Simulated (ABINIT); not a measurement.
**Positron calculation of YRu₂Si₂ (part 1 of 2)**

- system: YRu₂Si₂ (I4/mmm, 5 atoms in the cell)
- method: Kohn-Sham DFT of a periodic cell, LDA, JTH PAW LDA v2.0, no spin polarisation (ABINIT 10.8.3)

The structure derives from an entry of the Crystallography Open Database.

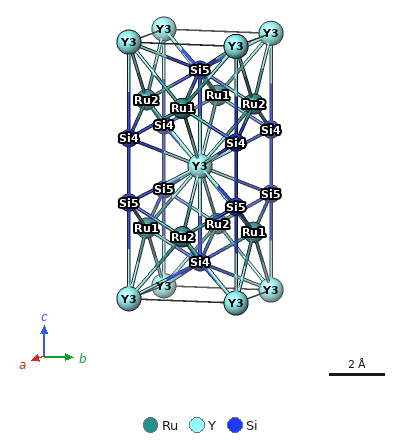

**Figure 1.** The input geometry (ball-and-stick view of the cell 2 times as large as that of the calculation, set on its symmetry axes, seen slightly off an axis; atoms are numbered from 1 in the order of the input). An atom can appear more than once, as a periodic image.

### Input file
```
# Datasets
ndtset 2

# Pseudopotentials
pp_dirpath "./"
pseudos "Ru.LDA_PW-JTH.xml, Y.LDA_PW-JTH.xml, Si.LDA_PW-JTH.xml"

# Structure
acell 10.5848265637 10.5848265637 10.5848265637
rprim
    -0.3709619052     0.3709619052     0.8513369073
     0.3709619052    -0.3709619052     0.8513369073
     0.3709619052     0.3709619052    -0.8513369073
ntypat 3
znucl 44 39 14
natom 5
typat 1 1 2 3 3
xred
            1/4            3/4            1/2
            3/4            1/4            1/2
            0.0            0.0            0.0
            5/8            5/8            0.0
            3/8            3/8            0.0

# Plane-wave basis
ecut 13.0
pawecutdg 26.0

# Exchange and correlation
ixc 7

# SCF cycle
nstep 80

# Output
iomode 3
prteig 0
prtebands 0
prtwf 0

# Dataset 1: electrons
kptopt1 1
ngkpt1 6 6 6
nshiftk1 1
shiftk1 0.0 0.0 0.0
nband1 31
occopt1 7
tsmear1 0.1 eV
tolvrs1 1.0e-10
prtden1 1

# Dataset 2: positron in the electrons' density
positron2 1
ixcpositron2 3
getden2 1
kptopt2 0
nkpt2 1
kpt2 0.0 0.0 0.0
nband2 1
occopt2 2
occ2 1.0
posocc2 1.0
toldfe2 1.0e-7
nline2 10
nnsclo2 2
optforces2 0
optstress2 0
prtden2 0
```

Run on 1 thread of Arm Neoverse V1, 24 GiB of memory available, shared host.

Command:
```bash
abinit run.abi > log 2>&1
```

### What the program printed
```
.Version 10.8.3 of ABINIT
 DATASET    1 : space group I4/m m m (#139); Bravais tI (body-center tetrag.)
================================================================================
 Values of the parameters that define the memory need for DATASET  1.
     intxc =       0    ionmov =       0      iscf =      17    lmnmax =      18
     lnmax =       6     mgfft =      36  mpssoang =       3    mqgrid =    3001
     natom =       5  nloc_mem =       2    nspden =       1   nspinor =       1
    nsppol =       1      nsym =      16    n1xccc =       1    ntypat =       3
    occopt =       7   xclevel =       1
       mpw =        1258          nfft =       46656          nkpt =          30
 PAW method is used; the additional fine FFT grid is defined by:
   mgfftf=        50    nfftf =    125000
================================================================================
================================================================================

 DATASET    2 : space group I4/m m m (#139); Bravais tI (body-center tetrag.)
================================================================================
 Values of the parameters that define the memory need for DATASET  2.
     intxc =       0    ionmov =       0      iscf =      17    lmnmax =      18
     lnmax =       6     mgfft =      36  mpssoang =       3    mqgrid =    3001
     natom =       5  nloc_mem =       2    nspden =       1   nspinor =       1
    nsppol =       1      nsym =      16    n1xccc =       1    ntypat =       3
    occopt =       2   xclevel =       1
       mpw =         626          nfft =       46656          nkpt =           1
 PAW method is used; the additional fine FFT grid is defined by:
   mgfftf=        50    nfftf =    125000
================================================================================
================================================================================

--------------------------------------------------------------------------------
------------- Echo of variables that govern the present computation ------------
--------------------------------------------------------------------------------
 -outvars: echo values of preprocessed input variables --------
            acell      1.0584826564E+01  1.0584826564E+01  1.0584826564E+01 Bohr
              amu      1.01070000E+02  8.89058500E+01  2.80855000E+01
             ecut      1.30000000E+01 Hartree
           getden1          0
           getden2          1
              ixc           7
      ixcpositron1          1
      ixcpositron2          3
           jdtset        1    2
           kptopt1          1
           kptopt2          0
         kptrlatt        6    0    0      0    6    0      0    0    6
          kptrlen1     4.71188091E+01
          kptrlen2     3.00000000E+01
            natom           5
            nband1         31
            nband2          1
           ndtset           2
            ngfft          36      36      36
          ngfftdg          50      50      50
             nkpt1         30
             nkpt2          1
            nline1          4
            nline2         10
           nnsclo1          0
           nnsclo2          2
            nstep          80
             nsym          16
           ntypat           3
           occopt1          7
           occopt2          2
        optforces1          2
        optforces2          0
        optstress1          1
        optstress2          0
        pawecutdg      2.60000000E+01 Hartree
         positron1          0
         positron2          1
           prtden1          1
           prtden2          0
        prtebands           0
           prteig           0
            prtwf           0
            rprim     -3.7096190520E-01  3.7096190520E-01  8.5133690730E-01
                       3.7096190520E-01 -3.7096190520E-01  8.5133690730E-01
                       3.7096190520E-01  3.7096190520E-01 -8.5133690730E-01
           shiftk1     0.00000000E+00  0.00000000E+00  0.00000000E+00
           shiftk2     5.00000000E-01  5.00000000E-01  5.00000000E-01
          spgroup         139
           toldfe1     0.00000000E+00 Hartree
           toldfe2     1.00000000E-07 Hartree
           tolvrs1     1.00000000E-10
           tolvrs2     0.00000000E+00
           tsmear1     3.67493222E-03 Hartree
           tsmear2     1.00000000E-02 Hartree
            typat      1  1  2  3  3
           useylm           1
           xangst      2.0778499987E+00  1.1750094465E-16  2.3842749982E+00
                       1.1318674638E-16  2.0778499987E+00  2.3842749982E+00
                       0.0000000000E+00  0.0000000000E+00  0.0000000000E+00
                      -5.2547137330E-17  1.2370427965E-16  5.9606874956E+00
                      -5.8709943314E-18  4.8565279721E-17  3.5764124974E+00
            xcart      3.9265674283E+00  2.2204460493E-16  4.5056267555E+00
                       2.1389195174E-16  3.9265674283E+00  4.5056267555E+00
                       0.0000000000E+00  0.0000000000E+00  0.0000000000E+00
                      -9.9299698253E-17  2.3376720913E-16  1.1264066889E+01
                      -1.1094571373E-17  9.1775077902E-17  6.7584401333E+00
             xred      2.5000000000E-01  7.5000000000E-01  5.0000000000E-01
                       7.5000000000E-01  2.5000000000E-01  5.0000000000E-01
                       0.0000000000E+00  0.0000000000E+00  0.0000000000E+00
                       6.2500000000E-01  6.2500000000E-01  1.7122781327E-17
                       3.7500000000E-01  3.7500000000E-01  1.0273668796E-17
            znucl       44.00000   39.00000   14.00000

================================================================================

 chkinp: Checking input parameters for consistency, jdtset=   1.

 chkinp: Checking input parameters for consistency, jdtset=   2.

================================================================================
== DATASET  1 ==================================================================

--- !DatasetInfo
iteration_state: {dtset: 1, }
dimensions: {natom: 5, nkpt: 30, mband: 31, nsppol: 1, nspinor: 1, nspden: 1, mpw: 1258, }
cutoff_energies: {ecut:  13.0, pawecutdg:  26.0, }
electrons: {nelect:   5.10000000E+01, charge:   0.00000000E+00, occopt:   7.00000000E+00, tsmear:   3.67493222E-03, }
meta: {optdriver: 0, ionmov: 0, optcell: 0, iscf: 17, paral_kgb: 0, }
...

 Exchange-correlation functional for the present dataset will be:
  LDA: Perdew-Wang 92 LSD fit to Ceperley-Alder data - ixc=7
  J.P.Perdew and Y.Wang, PRB 45, 13244 (1992)

 Real(R)+Recip(G) space primitive vectors, cartesian coordinates (Bohr,Bohr^-1):
 R(1)= -3.9265674  3.9265674  9.0112535  G(1)=  0.0000000  0.1273377  0.0554862
 R(2)=  3.9265674 -3.9265674  9.0112535  G(2)=  0.1273377  0.0000000  0.0554862
 R(3)=  3.9265674  3.9265674 -9.0112535  G(3)=  0.1273377  0.1273377  0.0000000
 Unit cell volume ucvol=  5.5573957E+02 bohr^3
 Angles (23,13,12)=  1.36450095E+02  1.36450095E+02  6.32852442E+01 degrees

 Coarse grid specifications (used for wave-functions):

 getcut: wavevector=  0.0000  0.0000  0.0000  ngfft=  36  36  36
         ecut(hartree)=     13.000   => boxcut(ratio)=   2.09551

 Fine grid specifications (used for densities):

 getcut: wavevector=  0.0000  0.0000  0.0000  ngfft=  50  50  50
         ecut(hartree)=     26.000   => boxcut(ratio)=   2.05807

--- Pseudopotential description ------------------------------------------------
- pspini: atom type   1  psp file is ./Ru.LDA_PW-JTH.xml
 Pseudopotential format is: paw10
 basis_size (lnmax)=  6 (lmn_size= 18), orbitals=   0   0   1   1   2   2
 Spheres core radius: rc_sph= 2.21046734
 Shapefunction is SIN type: shapef(r)=[sin(pi*r/rshp)/(pi*r/rshp)]**2
 Radius for shape functions =  2.00219127
 Compensation charge density is not taken into account in XC energy/potential

- pspini: atom type   2  psp file is ./Y.LDA_PW-JTH.xml
 Pseudopotential format is: paw10
 basis_size (lnmax)=  6 (lmn_size= 18), orbitals=   0   0   1   1   2   2
 Spheres core radius: rc_sph= 2.22006614
 Shapefunction is BESSEL type: shapef(r,l)=aa(1,l)*jl(q(1,l)*r)+aa(2,l)*jl(q(2,l)*r)
 Radius for shape functions =  1.86063522
 Compensation charge density is not taken into account in XC energy/potential

- pspini: atom type   3  psp file is ./Si.LDA_PW-JTH.xml
 Pseudopotential format is: paw10
 basis_size (lnmax)=  4 (lmn_size=  8), orbitals=   0   0   1   1
 Spheres core radius: rc_sph= 1.90944987
 Shapefunction is BESSEL type: shapef(r,l)=aa(1,l)*jl(q(1,l)*r)+aa(2,l)*jl(q(2,l)*r)
 Radius for shape functions =  1.60149249
 Compensation charge density is not taken into account in XC energy/potential

   4.37361318E+03                                ecore*ucvol(ha*bohr**3)
--------------------------------------------------------------------------------

================================================================================

--- !BeginCycle
iteration_state: {dtset: 1, }
solver: {iscf: 17, nstep: 80, nline: 4, wfoptalg: 10, }
tolerances: {tolvrs: 1.00E-10, }
...

     iter   Etot(hartree)      deltaE(h)  residm     nres2
 ETOT  1  -236.75737018328    -2.368E+02 6.429E+00 2.722E+01
 ETOT  2  -239.09583715035    -2.338E+00 6.676E-02 3.598E+01
 ETOT  3  -238.94366332685     1.522E-01 3.642E-02 3.160E+00
 ETOT  4  -238.94232369599     1.340E-03 1.433E-02 1.290E+00
 ETOT  5  -238.93684308295     5.481E-03 6.898E-03 3.846E-01
 ETOT  6  -238.93648181803     3.613E-04 3.934E-03 2.965E-02
 ETOT  7  -238.93679301530    -3.112E-04 5.198E-03 7.602E-03
 ETOT  8  -238.93699885414    -2.058E-04 3.096E-03 9.905E-04
 ETOT  9  -238.93710009216    -1.012E-04 2.707E-03 1.540E-04
 ETOT 10  -238.93713405087    -3.396E-05 1.258E-03 1.555E-04
 ETOT 11  -238.93714662711    -1.258E-05 9.267E-04 3.949E-05
 ETOT 12  -238.93715255588    -5.929E-06 3.634E-04 4.806E-06
 ETOT 13  -238.93715523490    -2.679E-06 4.165E-04 6.389E-06
 ETOT 14  -238.93715645555    -1.221E-06 1.746E-04 4.869E-07
 ETOT 15  -238.93715703550    -5.800E-07 3.211E-04 9.376E-07
 ETOT 16  -238.93715731269    -2.772E-07 1.532E-04 1.550E-07
 ETOT 17  -238.93715745177    -1.391E-07 2.856E-04 7.198E-08
 ETOT 18  -238.93715752214    -7.038E-08 1.372E-04 4.665E-08
 ETOT 19  -238.93715755878    -3.663E-08 2.489E-04 1.665E-09
 ETOT 20  -238.93715757808    -1.930E-08 1.169E-04 4.287E-08
 ETOT 21  -238.93715758865    -1.056E-08 2.058E-04 1.840E-08
 ETOT 22  -238.93715759438    -5.735E-09 9.438E-05 5.041E-08
 ETOT 23  -238.93715759753    -3.146E-09 1.619E-04 2.406E-08
 ETOT 24  -238.93715759932    -1.796E-09 7.960E-05 3.876E-08
 ETOT 25  -238.93715760030    -9.796E-10 1.225E-04 2.262E-08
 ETOT 26  -238.93715760091    -6.037E-10 7.188E-05 3.319E-08
 ETOT 27  -238.93715760124    -3.368E-10 9.004E-05 2.869E-08
 ETOT 28  -238.93715760142    -1.814E-10 6.380E-05 3.584E-08
 ETOT 29  -238.93715760145    -2.242E-11 7.225E-05 8.200E-09
 ETOT 30  -238.93715760149    -4.690E-11 5.577E-05 4.233E-09
 ETOT 31  -238.93715760153    -3.911E-11 6.876E-05 2.654E-09
 ETOT 32  -238.93715760155    -1.788E-11 4.810E-05 1.365E-09
 ETOT 33  -238.93715760156    -1.069E-11 6.457E-05 5.895E-10
 ETOT 34  -238.93715760157    -7.390E-12 4.101E-05 2.595E-11

 At SCF step   34       nres2   =  2.60E-11 < tolvrs=  1.00E-10 =>converged.

 Cartesian components of stress tensor (hartree/bohr^3)
  sigma(1 1)=  3.12863415E-04  sigma(3 2)=  0.00000000E+00
  sigma(2 2)=  3.12863415E-04  sigma(3 1)=  0.00000000E+00
  sigma(3 3)=  2.05298208E-04  sigma(2 1)=  0.00000000E+00

--- !ResultsGS
iteration_state: {dtset: 1, }
comment   : Summary of ground state results
lattice_vectors:
- [ -3.9265674,   3.9265674,   9.0112535, ]
- [  3.9265674,  -3.9265674,   9.0112535, ]
- [  3.9265674,   3.9265674,  -9.0112535, ]
lattice_lengths: [  10.58483,   10.58483,   10.58483, ]
lattice_angles: [136.450, 136.450,  63.285, ] # degrees, (23, 13, 12)
lattice_volume:   5.5573957E+02
convergence: {deltae: -7.390E-12, res2:  2.595E-11, residm:  4.101E-05, diffor: null, }
etotal    :  -2.38937158E+02
entropy   :   0.00000000E+00
fermie    :   3.84701634E-01
cartesian_stress_tensor: # hartree/bohr^3
- [  3.12863415E-04,   0.00000000E+00,   0.00000000E+00, ]
- [  0.00000000E+00,   3.12863415E-04,   0.00000000E+00, ]
- [  0.00000000E+00,   0.00000000E+00,   2.05298208E-04, ]
pressure_GPa:  -8.1499E+00
xred      :
- [  2.5000E-01,   7.5000E-01,   5.0000E-01, Ru]
- [  7.5000E-01,   2.5000E-01,   5.0000E-01, Ru]
- [  0.0000E+00,   0.0000E+00,   0.0000E+00,  Y]
- [  6.2500E-01,   6.2500E-01,   1.7123E-17, Si]
- [  3.7500E-01,   3.7500E-01,   1.0274E-17, Si]
cartesian_forces: # hartree/bohr
- [  6.93889390E-19,  -1.60720838E-30,  -1.48820976E-30, ]
- [  6.93889390E-19,   8.03632904E-31,   1.75083501E-31, ]
- [  6.93889390E-19,   1.91428394E-35,  -1.75083501E-31, ]
- [ -7.99513404E-19,   1.97604416E-18,   2.54715944E-02, ]
- [ -1.28215477E-18,  -1.97604416E-18,  -2.54715944E-02, ]
force_length_stats: {min:   6.93889390E-19, max:   2.54715944E-02, mean:   1.01886378E-02, }
...

 Integrated electronic density in atomic spheres:
 ------------------------------------------------
 Atom  Sphere_radius  Integrated_density
    1        2.21047         13.81617957
    2        2.21047         13.81617957
    3        2.22007          8.04582765
    4        1.90945          1.61651855
    5        1.90945          1.61651855

================================================================================

 ----iterations are completed or convergence reached----

 Mean square residual over all n,k,spin=   13.394E-08; max=  41.007E-06
 reduced coordinates (array xred) for    5 atoms
       0.250000000000      0.750000000000      0.500000000000
       0.750000000000      0.250000000000      0.500000000000
       0.000000000000      0.000000000000      0.000000000000
       0.625000000000      0.625000000000      0.000000000000
       0.375000000000      0.375000000000      0.000000000000
 rms dE/dt=  1.4517E-01; max dE/dt=  2.2953E-01; dE/dt below (all hartree)
    1       0.000000000000      0.000000000000     -0.000000000000
    2      -0.000000000000      0.000000000000      0.000000000000
    3       0.000000000000      0.000000000000      0.000000000000
    4      -0.229530994543     -0.229530994543      0.229530994543
    5       0.229530994543      0.229530994543     -0.229530994543

 cartesian coordinates (angstrom) at end:
    1      2.07784999871105     0.00000000000000     2.38427499824040
    2      0.00000000000000     2.07784999871105     2.38427499824040
    3      0.00000000000000     0.00000000000000     0.00000000000000
    4     -0.00000000000000     0.00000000000000     5.96068749560101
    5     -0.00000000000000     0.00000000000000     3.57641249736061

 cartesian forces (hartree/bohr) at end:
    1      0.00000000000000    -0.00000000000000    -0.00000000000000
    2      0.00000000000000     0.00000000000000     0.00000000000000
    3      0.00000000000000     0.00000000000000    -0.00000000000000
    4     -0.00000000000000     0.00000000000000     0.02547159440823
    5     -0.00000000000000    -0.00000000000000    -0.02547159440823
 frms,max,avg= 9.3009112E-03 2.5471594E-02   0.000E+00  0.000E+00  0.000E+00 h/b
```

The ABINIT run behind this (5 atoms in its input) took 3 min of wall time on one thread of Arm Neoverse V1. The machine was shared with other jobs, which can slow a run.
